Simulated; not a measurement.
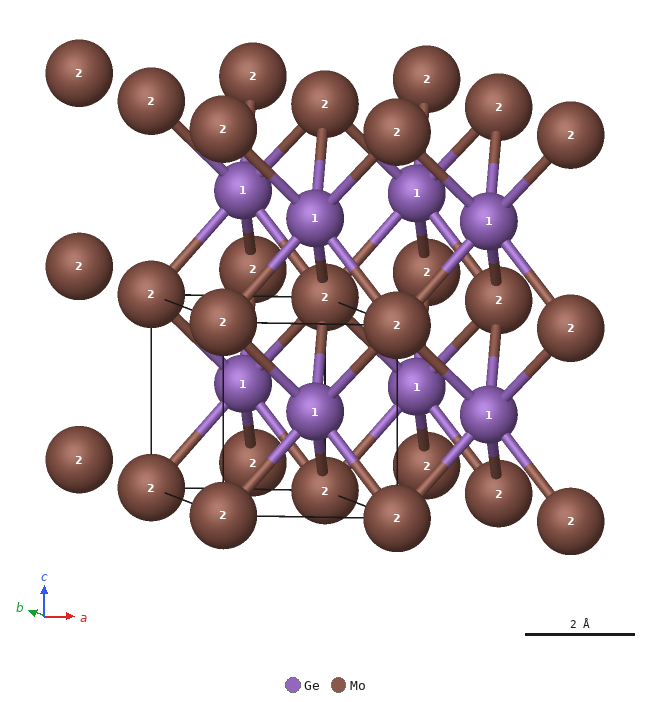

*The input geometry (ball-and-stick view of the cell of the calculation, repeated 2 × 2 × 2, seen at an oblique angle; atoms are numbered from 1 in the order of the input).*

Near neighbours in the crystal (not all of them lie inside the picture): Ge has 6 Mo at 2.58 Å; Mo has 6 Ge at 2.58 Å.

## Single-point calculation of GeMo

- system: GeMo (P-6m2, 2 atoms in the cell)
- method: DFT, PBE, plane waves, PAW, no spin polarisation

The structure was made by a generator, so it may or may not be a known phase. Figures and captions count atoms from 1; the log counts them from 0 in places.

## Output
```
Engine: dft, x86_64-unknown-linux-gnu
Pseudopotentials: kind: paw
Pseudopotential: Ge, paw, valence charge 14, recommended cutoff 420 eV (normal), Ge.paw
Pseudopotential: Mo, paw, valence charge 14, recommended cutoff 420 eV (normal), Mo.paw
Functional definition: PBE
  parameter kappa = 0.804
  parameter beta = 0.06672455060314922
  exchange = pbe_x(kappa = kappa, mu = beta*pi^2/3)
  correlation = pbe_c(beta = beta)
Crystal: 2 atoms, lattice volume = 32.106 Å³
Basis set: ecut = 420 eV, 625 PW (Γ), exchange–correlation on 72×72×80 points (8 copies of the dense FFT grid, shifted against one another)
Bands: 18, of which v1, the nominal top of the filled ones, is band 14 counted from 1 (13 counted from 0)
Symmetry: 12 space group operations
Space group: P-6m2 (ITA 187), of the structure as read, at distance tolerance 3.2e-5 Å
k-points: 333 of 5184 (time reversal used)
Non-local potential: Ge, projectors of the file, l = 0: 2, l = 1: 2, l = 2: 3, l = 3: 1
Non-local potential: Mo, projectors of the file, l = 0: 3, l = 1: 2, l = 2: 2, l = 3: 1
PAW form: soft (Blöchl's): semilocal exchange-correlation on the pseudo side does not see the compensation charge
PAW one-centre angular grid: Ge, 590 points (default); XC on 64 Gauss nodes
PAW one-centre angular grid: Mo, 590 points (default); XC on 64 Gauss nodes
Initial density: superposition of atomic densities (chi_scale 0.3, normalization cell, long waves kept (reshape's long-wave potential 0.00 eV rms))
Initial wavefunctions: pseudopotential atomic-orbital guess
Functional: x = pbe(κ = 0.804, μ = 0.2195149727645171), c = pbe(β = 0.06672455060314922)
SCF iter   1: F=—  HF=-9253.031778 eV  |F-HF|=—  |Δ(HF+E_count)|=         —  Δρ=1.21e-1  dr2=7.96e0  ethr=3.10e-3  ⟨swp⟩=5.1  Hψ=25813  notcnv=0
preconditioner: auto → none  [metal: Δε(μ)=0.077 eV  Ē_g=18.804 eV  σ=0.100 eV  W_gap=0.38  n_scr=8 (ndim 8)  ℏωp=29.3 eV  f_vac=0.000  D(μ)=0.31/eV (n_scr^D=0)  sad-step TF]
SCF iter   2: F=—  HF=-9252.067140 eV  |F-HF|=—  |Δ(HF+E_count)|=   9.65e-1  Δρ=8.56e-2  dr2=4.12e0  ethr=3.10e-3  ⟨swp⟩=2.2  Hψ=10976  notcnv=0  defer=3
SCF iter   3: F=—  HF=-9251.122613 eV  |F-HF|=—  |Δ(HF+E_count)|=   9.45e-1  Δρ=1.13e-2  dr2=5.91e-2  ethr=3.10e-3  ⟨swp⟩=2.7  Hψ=11984  notcnv=0  defer=3
SCF iter   4: F=—  HF=-9251.113674 eV  |F-HF|=—  |Δ(HF+E_count)|=   8.94e-3  Δρ=3.68e-3  dr2=2.18e-3  ethr=2.11e-4  ⟨swp⟩=2.0  Hψ=13303  notcnv=0
SCF iter   5: F=—  HF=-9251.111974 eV  |F-HF|=—  |Δ(HF+E_count)|=   1.70e-3  Δρ=8.55e-4  dr2=6.71e-5  ethr=7.77e-6  ⟨swp⟩=2.0  Hψ=8970  notcnv=0
SCF iter   6: F=—  HF=-9251.112125 eV  |F-HF|=—  |Δ(HF+E_count)|=   1.52e-4  Δρ=1.72e-4  dr2=5.50e-6  ethr=2.40e-7  ⟨swp⟩=2.0  Hψ=10659  notcnv=0
SCF iter   7: F=—  HF=-9251.112128 eV  |F-HF|=—  |Δ(HF+E_count)|=   2.55e-6  Δρ=2.58e-5  dr2=1.10e-7  ethr=1.96e-8  ⟨swp⟩=2.0  Hψ=7681  notcnv=0
SCF iter   8: F=-9251.112128 eV  HF=-9251.112128 eV  |F-HF|=8.86e-10  |Δ(HF+E_count)|=   4.22e-8  Δρ=2.99e-6  dr2=9.09e-10  ethr=3.57e-10  ⟨swp⟩=4.2  Hψ=18989  notcnv=0
SCF 1 converged in 8 iterations: F = -9251.112128 eV  dr2 = 9.09e-10
  greatest PAW one-centre occupation: 0.998 electrons in one spin orbital (limit 2), on the Ge atom at site 0 (counted from 0), in its partial waves of l = 2
SCF converged after 8 iterations
Free energy (F): -9251.112128 eV
Harris-Foulkes:  -9251.112128 eV  (|F-HF|=8.86e-10)
Internal energy: -9251.108471 eV  (E = F + TS)
E sigma→0 (E₀):  -9251.110300 eV
Entropy (-TS):   -0.003656 eV (-1.828 meV/atom)
Fermi energy:    16.455168 eV
--- Per-component energies (eV) ---
  E_band       = -146.920123
  E_kinetic    = 553.913300
  E_local      = -2876.630948  (includes V_loc(G=0)·N_el)
  E_nonlocal   = 562.470065
  E_hartree    = 1182.750675
  E_xc         = -259.818490
  E_vxc        = -294.714856  (∫ρ·V_xc dr)
  E_paw        = -5221.615606  (= ΣΔE_a)
  E_vpaw       = -457.459373  (= ΣTr[D̂ρ^β])
  E_aug_tail   = 0.000005  (compensation charges beyond the density's cutoff)
  E_ewald      = -3192.177473
  E_smearing   = -0.003656  (= −TS)
  E_closure    = 0.000000  (closes the sum)
  Σ components = -9251.112128   (vs F -9251.112128, Δ=0.00e0)
--- Forces (eV/Å), atoms counted from 1 ---
  atom   1  Ge    -0.00000000     0.00000000     0.00000000
  atom   2  Mo    -0.00000000     0.00000000     0.00000000
  max |Σ_I F_I| component: 9.25e-17 eV/Å
--- Stress (GPa, compression-positive) ---
        0.000437       0.000000      -0.000000
        0.000000       0.000437      -0.000000
       -0.000000      -0.000000      -0.019656
  P = ⅓ Tr σ = -0.0063 GPa (-0.063 kbar)
--- Band table (eV; the first three rows and the last of 333) ---
  k-point 0: bands = ["-44.2737", "-18.4245", "-18.2012", "-18.2012", "-7.5961", "-7.5961", "-7.5653", "-7.5596", "-7.5596", "4.8480", "13.4438", "15.1500", "15.1500", "16.7868", "17.2925", "17.2925", "23.6390", "23.6390"]
  k-point 1: bands = ["-44.2736", "-18.4280", "-18.2010", "-18.2010", "-7.5966", "-7.5966", "-7.5644", "-7.5593", "-7.5593", "4.8993", "13.3662", "15.1687", "15.1687", "16.7219", "17.2428", "17.2428", "23.6675", "23.6675"]
  k-point 2: bands = ["-44.2731", "-18.4380", "-18.2005", "-18.2005", "-7.5979", "-7.5979", "-7.5620", "-7.5586", "-7.5586", "5.0509", "13.1217", "15.2233", "15.2233", "16.5881", "17.1066", "17.1066", "23.7186", "23.7186"]
  k-point 332: bands = ["-44.2335", "-18.4469", "-18.4223", "-18.4123", "-7.5760", "-7.5739", "-7.5667", "-7.5568", "-7.5099", "8.6742", "11.6847", "12.9867", "14.9083", "15.5629", "17.7554", "20.4189", "21.3968", "21.8918"]
```

This output came from the following input.

## Input file
```yaml
crystal:
  lattice:
    - [3.2063156255, 0.0, 0.0]
    - [-1.6031578127, 2.7767507842, 0.0]
    - [0.0, 0.0, 3.606174681]
  atoms:
    - { symbol: Ge, position: [0.6666666667, 0.3333333333, 0.5] }
    - { symbol: Mo, position: [0.0, 0.0, 0.0] }
basis:
  ecutwfc: 420
  ecutrho_ratio: 9
kpoints:
  mp_grid: { grid: [18, 18, 16] }
hamiltonian:
  xc: pbe
scf:
  occupations: { method: gaussian, width: 0.1 }
  initial_density: { chi_scale: 0.3 }
output:
  forces: true
  eigenvalues: true
  stress: true
```

Launch command:
```bash
dft run input.yaml --threads 1 --pin off --max-ram 2560MiB --backend cpu --events-out ev --progress --plain --runs-dir out
```

## Key numbers

- outcome: converged
- space group (tolerance 0.01 Å): P-6m2 (187)
- electrons treated: 28
- free energy: −9251.1121 eV
- Fermi energy: 16.455 eV
- gap on the k-point mesh: none (metallic)
- pressure: −0.01 GPa
- largest force (length of the vector): under 0.001 eV/Å
- hardware: 1 thread of AMD EPYC (Zen 5), 32 GiB of memory available, shared host
- wall time: 6.8 s
- peak memory: 0.56 GiB

## Notes

Settings chosen away from the usual ones: basis.ecutrho_ratio set to 9; scf.initial_density.chi_scale set to 0.3.
